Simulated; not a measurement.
**CHGeN (singlet): correlated methods under varied settings**

Aim: run CHGeN (singlet) at one geometry under a spread of methods and options, and see what each costs and gives.

Program: an electronic-structure code, Gaussian basis. Level of theory: the settings change from run to run. These are calculated values, not measurements.

23 further runs of the same task are left out: 8 that didn't finish, 15 set aside as unsound or not needed.

## 1. The geometry

The geometry is a PBE0/def2-TZVP stationary point (not a proven minimum) of the parent state, kept for this charge and spin. No spin-orbit coupling is included. The filled d shell of Ge may be among the frozen orbitals whatever the setting's name suggests; the logs give the count.

4 atoms, charge 0, spin multiplicity 1.

Atoms are counted from 1 here; the program's logs count them from 0.

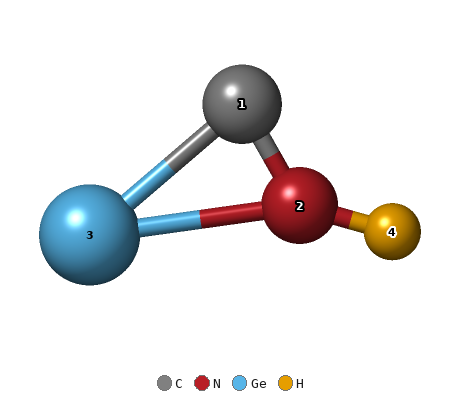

The geometry (carbon grey, nitrogen red, germanium blue, hydrogen amber); atoms are numbered from 1 in the order of the file.

As a file:

```mol
CHGeN
  3D, bonds by distance, orders not assigned

  4  4  0  0  0  0  0  0  0  0999 V2000
    0.0000   -0.7850    1.3788 C   0  0
    0.0000    0.4181    1.6253 N   0  0
    0.0000    0.0356   -0.5756 Ge  0  0
    0.0000    0.9802    2.4688 H   0  0
  1  2  8  0
  1  3  8  0
  2  3  8  0
  2  4  8  0
M  END
```

## 2. CCSD on RHF/cc-pVDZ

in.yaml reads:

```yaml
crystal:
  periodic: [false, false, false]
  atoms:
    - {symbol: C, position_ang: [0.000000, -0.784995, 1.378769]}
    - {symbol: N, position_ang: [0.000000, 0.418069, 1.625258]}
    - {symbol: Ge, position_ang: [0.000000, 0.035580, -0.575618]}
    - {symbol: H, position_ang: [0.000000, 0.980237, 2.468801]}
basis:
  gaussian: {orbitals: cc-pVDZ}
magnetization: {spin_polarized: false}
correlation: {method: ccsd, electrons: valence}
scf: {lower_state_search: light}
output: {forces: true}
```

Started as:

```console
dft run in.yaml --threads 1 --pin off --events-out ev --progress --plain --max-ram 2393MiB
```

Log:

```text
Functional definition: HF
  name "HF"
  cite "Fock, Z. Phys. 61, 126 (1930) doi:10.1007/BF01340294"
  parent pbe
  exchange = exact_x
  correlation = 0
643 factors; integrals over basis functions are off by at most 1.4e-3 eV
mean field evaluation 1: about -58994.5474 eV, gradient 2.7e1 eV
mean field evaluation 2: about -58994.5499 eV, gradient 2.7e1 eV
mean field evaluation 4: about -58996.9938 eV, gradient 3.1e0 eV
mean field evaluation 8: about -58997.0458 eV, gradient 1.8e-1 eV
mean field evaluation 16: about -58997.0329 eV, gradient 1.4e0 eV
mean field evaluation 32: about -58996.7350 eV, gradient 8.4e0 eV
mean field evaluation 64: about -58978.9741 eV, gradient 2.5e1 eV
mean field evaluation 96: about -58997.0464 eV, gradient 1.8e-2 eV
mean field -58997.04645513 eV, -2168.1014675918 hartree, gradient 1.8e-6 eV, S^2 0.000000; 5 other end points of the search recorded, 0 dependent functions left out; unrestricted orbitals would lower it
determinant -58997.04645513 eV, -2168.1014675918 hartree, with singles and doubles -59007.89239563 eV, -2168.5000485535 hartree
determinant -58995.02442454 eV, -2168.0271593380 hartree, with singles and doubles -59005.79641453 eV, -2168.4230226688 hartree
11 core orbitals not correlated: weight in the atoms' cores, before any rotation towards them, 1.000 or more for the frozen orbitals, at most 0.000 for the correlated occupied ones
reference -58997.04645513 eV, -2168.1014675918 hartree; 12, 12 occupied and 37, 37 virtual orbitals, 643 factors
second order -10.18526720 eV of doubles, -0.00000000 eV of singles
cycle   1  -10.84573103 eV  change    2.1e-4 eV  update   2.6e-3
cycle   2  -10.84630595 eV  change   -5.7e-4 eV  update   2.0e-3
cycle   3  -10.84520864 eV  change    1.1e-3 eV  update   9.7e-4
cycle   4  -10.84609043 eV  change   -8.8e-4 eV  update   3.7e-4
cycle   5  -10.84654504 eV  change   -4.5e-4 eV  update   8.4e-5
cycle   6  -10.84662337 eV  change   -7.8e-5 eV  update   3.8e-5
cycle   7  -10.84660511 eV  change    1.8e-5 eV  update   1.9e-5
cycle   8  -10.84657856 eV  change    2.7e-5 eV  update   6.9e-6
cycle   9  -10.84657589 eV  change    2.7e-6 eV  update   2.4e-6
cycle  10  -10.84657841 eV  change   -2.5e-6 eV  update   8.3e-7
cycle  11  -10.84657837 eV  change    3.9e-8 eV  update   2.9e-7
the calculation of the forces begins
Total energy: -59007.89303351 eV, -2168.5000719949 hartree
Atom 0 at     0.000000    -0.784995     1.378769 Å, force    -0.000000    -4.205488     0.805606 eV/Å
Atom 1 at     0.000000     0.418069     1.625258 Å, force     0.000000     3.036057    -2.336942 eV/Å
Atom 2 at     0.000000     0.035580    -0.575618 Å, force    -0.000000     1.064348     1.173887 eV/Å
Atom 3 at     0.000000     0.980237     2.468801 Å, force    -0.000000     0.105083     0.357448 eV/Å
Dipole moment:     0.000000     0.371714    -0.044684 e Å
```

Run time: 6 s. Hardware: 1 thread of Arm Neoverse V2, shared host.

From the report: correlation -10.8466 eV; T1 0.020; largest double amplitude 0.11.

## 3. BCCD(T)/cc-pVDZ

Edit in.yaml of step 2 so:

```diff
@@ -10,4 +10,4 @@
 magnetization: {spin_polarized: false}
-correlation: {method: ccsd, electrons: valence}
-scf: {lower_state_search: light}
-output: {forces: true}
+hamiltonian: {xc: {name: PBE0}}
+correlation: {method: bccd_t, electrons: outside_noble_gas}
+accuracy: high
```

The command is unchanged.

Log:

```text
Functional definition: PBE0
  name "PBE0"
  cite "Adamo & Barone, J. Chem. Phys. 110, 6158 (1999) doi:10.1063/1.478522"
  cite "Perdew, Burke & Ernzerhof, Phys. Rev. Lett. 77, 3865 (1996) doi:10.1103/PhysRevLett.77.3865"
  parent pbe
  parameter a = 0.25
  parameter kappa = 0.804
  parameter beta = 0.06672455060314922
  exchange = (1 - a)*pbe_x(kappa = kappa, mu = beta*pi^2/3) + a*exact_x
  correlation = pbe_c(beta = beta)
1281 factors; integrals over basis functions are off by at most 4.4e-9 eV
mean field evaluation 1: about -59038.3961 eV, gradient 5.2e1 eV
mean field evaluation 2: about -59038.5409 eV, gradient 5.2e1 eV
mean field evaluation 4: about -59045.9824 eV, gradient 1.5e1 eV
mean field evaluation 8: about -59046.7231 eV, gradient 9.3e-1 eV
mean field evaluation 16: about -59046.7333 eV, gradient 2.8e-4 eV
mean field evaluation 32: about -59039.5630 eV, gradient 3.5e1 eV
mean field -59046.73327943 eV, -2169.9274247056 hartree, gradient 2.6e-8 eV, S^2 0.000000; 4 other end points of the search recorded, 0 dependent functions left out; unrestricted orbitals would lower it
mean field evaluation 64: about -58997.8093 eV, gradient 5.9e-1 eV
unrestricted determinant -58997.82572487 eV, -2168.1301052266 hartree, S^2 1.0647
16 core orbitals not correlated: weight in the atoms' cores, before any rotation towards them, 0.999 or more for the frozen orbitals, at most 0.001 for the correlated occupied ones
reference -58996.54475099 eV, -2168.0830303047 hartree; 7, 7 occupied and 37, 37 virtual orbitals, 1281 factors
second order -10.28882885 eV of doubles, -0.26704524 eV of singles
cycle   1  -10.17718008 eV  change    3.7e-1 eV  update   1.2e-1
cycle   2  -10.55541173 eV  change   -3.8e-1 eV  update   5.0e-2
cycle   3  -10.69395572 eV  change   -1.4e-1 eV  update   2.0e-2
cycle   4  -10.70838121 eV  change   -1.4e-2 eV  update   8.3e-3
cycle   5  -10.70573582 eV  change    2.6e-3 eV  update   2.9e-3
cycle   6  -10.70648984 eV  change   -7.5e-4 eV  update   1.3e-3
cycle   7  -10.70627414 eV  change    2.2e-4 eV  update   7.9e-4
cycle   8  -10.70564212 eV  change    6.3e-4 eV  update   3.7e-4
cycle   9  -10.70567477 eV  change   -3.3e-5 eV  update   2.0e-4
cycle  10  -10.70570514 eV  change   -3.0e-5 eV  update   8.4e-5
cycle  11  -10.70565655 eV  change    4.9e-5 eV  update   3.2e-5
cycle  12  -10.70568755 eV  change   -3.1e-5 eV  update   1.5e-5
cycle  13  -10.70567929 eV  change    8.3e-6 eV  update   5.4e-6
cycle  14  -10.70568222 eV  change   -2.9e-6 eV  update   2.5e-6
cycle  15  -10.70568274 eV  change   -5.2e-7 eV  update   9.4e-7
cycle  16  -10.70568289 eV  change   -1.5e-7 eV  update   5.0e-7
cycle  17  -10.70568291 eV  change   -2.3e-8 eV  update   2.4e-7
cycle  18  -10.70568295 eV  change   -3.9e-8 eV  update   1.1e-7
cycle  19  -10.70568299 eV  change   -3.7e-8 eV  update   5.7e-8
cycle  20  -10.70568294 eV  change    5.1e-8 eV  update   4.8e-8
cycle  21  -10.70568320 eV  change   -2.6e-7 eV  update   2.0e-7
cycle  22  -10.70568324 eV  change   -4.3e-8 eV  update   8.3e-8
cycle  23  -10.70568326 eV  change   -1.8e-8 eV  update   4.3e-8
cycle  24  -10.70568325 eV  change    8.3e-9 eV  update   1.9e-8
cycle  25  -10.70568324 eV  change    1.3e-8 eV  update   9.6e-9
cycle  26  -10.70568323 eV  change    7.0e-9 eV  update   3.8e-9
cycle  27  -10.70568323 eV  change    1.2e-9 eV  update   1.5e-9
cycle  28  -10.70568323 eV  change    1.9e-9 eV  update  5.8e-10
cycle  29  -10.70568323 eV  change  -2.3e-10 eV  update  2.3e-10
perturbative correction -0.55219347 eV, -0.0202927359 hartree
Total energy: -59007.80262770 eV, -2168.4967496428 hartree
```

It took 9.5 s on 1 thread of Arm Neoverse V2, shared host.

From the report: correlation -11.2579 eV; largest double amplitude 0.11.

## 4. CCSD on UHF/STO-3G

Edit in.yaml of step 3 so:

```diff
@@ -8,6 +8,4 @@
 basis:
-  gaussian: {orbitals: cc-pVDZ}
-magnetization: {spin_polarized: false}
-hamiltonian: {xc: {name: PBE0}}
-correlation: {method: bccd_t, electrons: outside_noble_gas}
-accuracy: high
+  gaussian: {orbitals: STO-3G}
+magnetization: {spin_polarized: true, initial_magnetization: 0}
+correlation: {method: ccsd, electrons: valence}
```

Same command.

Log:

```text
Functional definition: HF
  name "HF"
  cite "Fock, Z. Phys. 61, 126 (1930) doi:10.1007/BF01340294"
  parent pbe
  exchange = exact_x
  correlation = 0
325 factors; integrals over basis functions are off by at most 2.9e-5 eV
mean field evaluation 1: about -58320.2200 eV, gradient 8.0e0 eV
mean field evaluation 2: about -58320.2757 eV, gradient 8.0e0 eV
mean field evaluation 4: about -58320.9277 eV, gradient 8.3e-1 eV
mean field evaluation 8: about -58320.9419 eV, gradient 7.8e-3 eV
mean field evaluation 16: about -58321.0153 eV, gradient 5.6e-1 eV
mean field evaluation 32: about -58321.1378 eV, gradient 1.2e-1 eV
mean field evaluation 64: about -58320.9419 eV, gradient 4.8e-4 eV
mean field evaluation 96: about -58321.2363 eV, gradient 1.2e-5 eV
mean field evaluation 128: about -58321.8015 eV, gradient 1.8e0 eV
mean field evaluation 160: about -58321.8740 eV, gradient 3.9e-2 eV
mean field evaluation 192: about -58321.8740 eV, gradient 4.0e-2 eV
mean field evaluation 224: about -58318.8668 eV, gradient 2.5e-1 eV
mean field evaluation 256: about -58318.8017 eV, gradient 5.2e-2 eV
mean field evaluation 288: about -58317.6343 eV, gradient 4.2e0 eV
mean field evaluation 320: about -58321.8544 eV, gradient 4.7e-1 eV
mean field evaluation 352: about -58318.2786 eV, gradient 4.7e-1 eV
mean field evaluation 384: about -58317.9822 eV, gradient 8.5e-3 eV
mean field evaluation 416: about -58320.9419 eV, gradient 2.7e-6 eV
mean field evaluation 448: about -58317.9876 eV, gradient 4.2e-2 eV
mean field evaluation 480: about -58318.9662 eV, gradient 1.4e0 eV
mean field evaluation 512: about -58318.8052 eV, gradient 7.0e-2 eV
mean field evaluation 544: about -58320.5309 eV, gradient 5.1e0 eV
mean field evaluation 576: about -58319.5674 eV, gradient 3.8e0 eV
mean field evaluation 608: about -58318.2724 eV, gradient 3.1e-1 eV
mean field evaluation 640: about -58319.1054 eV, gradient 3.4e0 eV
mean field evaluation 672: about -58318.3733 eV, gradient 6.1e0 eV
mean field evaluation 704: about -58318.8018 eV, gradient 3.5e-2 eV
mean field evaluation 736: about -58318.8018 eV, gradient 7.4e-4 eV
mean field -58321.87400377 eV, -2143.2893376526 hartree, gradient 1.7e-6 eV, S^2 1.064237; 14 other end points of the search recorded, 0 dependent functions left out
determinant -58321.87400377 eV, -2143.2893376526 hartree, with singles and doubles -58326.14146744 eV, -2143.4461640499 hartree
determinant -58321.23634529 eV, -2143.2659041357 hartree, with singles and doubles -58325.89085296 eV, -2143.4369541375 hartree
determinant -58320.94192947 eV, -2143.2550845538 hartree, with singles and doubles -58325.98377925 eV, -2143.4403691156 hartree
determinant -58318.87368890 eV, -2143.1790781148 hartree, with singles and doubles -58323.80974016 eV, -2143.3604746526 hartree
determinant -58318.80183650 eV, -2143.1764375876 hartree, with singles and doubles -58322.86973162 eV, -2143.3259299759 hartree
determinant -58321.87400377 eV, -2143.2893376526 hartree, with singles and doubles -58326.15296069 eV, -2143.4465864189 hartree
determinant -58321.23634529 eV, -2143.2659041357 hartree, with singles and doubles -58325.95856500 eV, -2143.4394425091 hartree
determinant -58320.94192947 eV, -2143.2550845538 hartree, with singles and doubles -58325.98295584 eV, -2143.4403388560 hartree
11 core orbitals not correlated: weight in the atoms' cores, before any rotation towards them, 1.000 or more for the frozen orbitals, at most 0.000 for the correlated occupied ones
reference -58321.87400377 eV, -2143.2893376526 hartree; 12, 12 occupied and 6, 6 virtual orbitals, 325 factors
second order -3.49684044 eV of doubles, -0.00000000 eV of singles
cycle   1  -4.27895681 eV  change    1.1e-7 eV  update   5.9e-6
WARN: the results are in doubt because among natural orbitals full CI differs from the method by +0.112 eV
Total energy: -58326.15296058 eV, -2143.4465864150 hartree
In doubt: among natural orbitals full CI differs from the method by +0.112 eV
```

Wall time 3.8 s (1 thread of Arm Neoverse V2, shared host).

From the report: ⟨S²⟩ of the determinant 1.064 (pure singlet: 0.00); correlation -4.2790 eV; T1 0.025; largest double amplitude 0.14. The determinant is far from a pure spin state, so its energy mixes those of several spin states (harmless only where they are near-degenerate, as at dissociation). The program marks this result as in doubt; its last lines say why.

## 5. CCSD on RHF/6-31G

Edit in.yaml of step 4 so:

```diff
@@ -8,4 +8,5 @@
 basis:
-  gaussian: {orbitals: STO-3G}
-magnetization: {spin_polarized: true, initial_magnetization: 0}
-correlation: {method: ccsd, electrons: valence}
+  gaussian: {orbitals: 6-31G}
+magnetization: {spin_polarized: false}
+correlation: {method: ccsd, electrons: outside_noble_gas}
+scf: {lower_state_search: off}
```

Same command.

Log:

```text
Functional definition: HF
  name "HF"
  cite "Fock, Z. Phys. 61, 126 (1930) doi:10.1007/BF01340294"
  parent pbe
  exchange = exact_x
  correlation = 0
these checks for a lower state are left out or cut short: stability, starts, cluster_reference, orbital_swaps, neighbouring_geometries, increment
541 factors; integrals over basis functions are off by at most 5.4e-4 eV
mean field evaluation 1: about -58985.3907 eV, gradient 2.4e1 eV
mean field evaluation 2: about -58985.4546 eV, gradient 2.4e1 eV
mean field evaluation 4: about -58987.2938 eV, gradient 2.8e0 eV
mean field evaluation 8: about -58987.3326 eV, gradient 1.6e-1 eV
mean field -58987.33301095 eV, -2167.7445051022 hartree, gradient 6.9e-6 eV, S^2 0.000000; 0 other end points of the search recorded, 0 dependent functions left out
16 core orbitals not correlated: weight in the atoms' cores, before any rotation towards them, 0.998 or more for the frozen orbitals, at most 0.002 for the correlated occupied ones
reference -58987.33301095 eV, -2167.7445051022 hartree; 7, 7 occupied and 26, 26 virtual orbitals, 541 factors
second order -6.61892447 eV of doubles, -0.00000000 eV of singles
cycle   1  -6.66637646 eV  change   -4.7e-2 eV  update   1.2e-1
cycle   2  -7.03012844 eV  change   -3.6e-1 eV  update   4.2e-2
cycle   3  -7.15351817 eV  change   -1.2e-1 eV  update   2.6e-2
cycle   4  -7.15267033 eV  change    8.5e-4 eV  update   1.0e-2
cycle   5  -7.15666707 eV  change   -4.0e-3 eV  update   5.7e-3
cycle   6  -7.15604372 eV  change    6.2e-4 eV  update   2.5e-3
cycle   7  -7.15517269 eV  change    8.7e-4 eV  update   1.0e-3
cycle   8  -7.15565581 eV  change   -4.8e-4 eV  update   4.3e-4
cycle   9  -7.15576108 eV  change   -1.1e-4 eV  update   1.5e-4
cycle  10  -7.15569316 eV  change    6.8e-5 eV  update   5.3e-5
cycle  11  -7.15573189 eV  change   -3.9e-5 eV  update   1.6e-5
cycle  12  -7.15571931 eV  change    1.3e-5 eV  update   6.8e-6
Total energy: -58994.48873026 eV, -2168.0074729363 hartree
Checks for a lower state left out: stability, starts, cluster_reference, orbital_swaps, neighbouring_geometries, increment
```

It took 0.57 s on 1 thread of Arm Neoverse V2, shared host.

From the report: correlation -7.1557 eV; T1 0.031; largest double amplitude 0.12.

## 6. CCSD(T) on RHF/cc-pVDZ

Edit in.yaml of step 5 so:

```diff
@@ -8,5 +8,6 @@
 basis:
-  gaussian: {orbitals: 6-31G}
+  gaussian: {orbitals: cc-pVDZ}
 magnetization: {spin_polarized: false}
-correlation: {method: ccsd, electrons: outside_noble_gas}
-scf: {lower_state_search: off}
+correlation: {method: ccsd_t, electrons: valence, diis_vectors: 12}
+scf: {omitted_lower_state_checks: [cluster_reference]}
+output: {forces: true}
```

Launched as before.

Log:

```text
Functional definition: HF
  name "HF"
  cite "Fock, Z. Phys. 61, 126 (1930) doi:10.1007/BF01340294"
  parent pbe
  exchange = exact_x
  correlation = 0
these checks for a lower state are left out or cut short: cluster_reference
643 factors; integrals over basis functions are off by at most 1.4e-3 eV
mean field evaluation 1: about -58994.5474 eV, gradient 2.7e1 eV
mean field evaluation 2: about -58994.5499 eV, gradient 2.7e1 eV
mean field evaluation 4: about -58996.9938 eV, gradient 3.1e0 eV
mean field evaluation 8: about -58997.0458 eV, gradient 1.8e-1 eV
mean field evaluation 16: about -58995.0272 eV, gradient 2.2e-2 eV
mean field evaluation 32: about -58995.9076 eV, gradient 8.8e0 eV
mean field -58997.04645513 eV, -2168.1014675918 hartree, gradient 1.8e-6 eV, S^2 0.000000; 5 other end points of the search recorded, 0 dependent functions left out; unrestricted orbitals would lower it
11 core orbitals not correlated: weight in the atoms' cores, before any rotation towards them, 1.000 or more for the frozen orbitals, at most 0.000 for the correlated occupied ones
reference -58997.04645513 eV, -2168.1014675918 hartree; 12, 12 occupied and 37, 37 virtual orbitals, 643 factors
second order -10.18526720 eV of doubles, -0.00000000 eV of singles
cycle   1  -10.29905051 eV  change   -1.1e-1 eV  update   1.1e-1
cycle   2  -10.72339242 eV  change   -4.2e-1 eV  update   4.1e-2
cycle   3  -10.85248577 eV  change   -1.3e-1 eV  update   2.5e-2
cycle   4  -10.84416658 eV  change    8.3e-3 eV  update   9.0e-3
cycle   5  -10.84594050 eV  change   -1.8e-3 eV  update   5.5e-3
cycle   6  -10.84736968 eV  change   -1.4e-3 eV  update   2.6e-3
cycle   7  -10.84613576 eV  change    1.2e-3 eV  update   1.2e-3
cycle   8  -10.84647983 eV  change   -3.4e-4 eV  update   5.2e-4
cycle   9  -10.84665000 eV  change   -1.7e-4 eV  update   2.1e-4
cycle  10  -10.84655924 eV  change    9.1e-5 eV  update   7.8e-5
cycle  11  -10.84658265 eV  change   -2.3e-5 eV  update   2.3e-5
cycle  12  -10.84658337 eV  change   -7.2e-7 eV  update   9.8e-6
cycle  13  -10.84657810 eV  change    5.3e-6 eV  update   3.6e-6
cycle  14  -10.84657804 eV  change    6.8e-8 eV  update   1.4e-6
cycle  15  -10.84657838 eV  change   -3.5e-7 eV  update   5.8e-7
perturbative correction -0.54533944 eV, -0.0200408548 hartree
the calculation of the forces begins
Total energy: -59008.43837296 eV, -2168.5201128502 hartree
Atom 0 at     0.000000    -0.784995     1.378769 Å, force    -0.000000    -4.646130     0.654281 eV/Å
Atom 1 at     0.000000     0.418069     1.625258 Å, force     0.000000     3.472639    -2.126828 eV/Å
Atom 2 at     0.000000     0.035580    -0.575618 Å, force     0.000000     1.001455     1.010332 eV/Å
Atom 3 at     0.000000     0.980237     2.468801 Å, force    -0.000000     0.172036     0.462215 eV/Å
Dipole moment:    -0.000000     0.374770    -0.021579 e Å
Checks for a lower state left out: cluster_reference
```

It took 7 s on 1 thread of Arm Neoverse V2, shared host.

From the report: correlation -11.3919 eV; T1 0.020; largest double amplitude 0.11.

(Continued in part 2 of 2.)
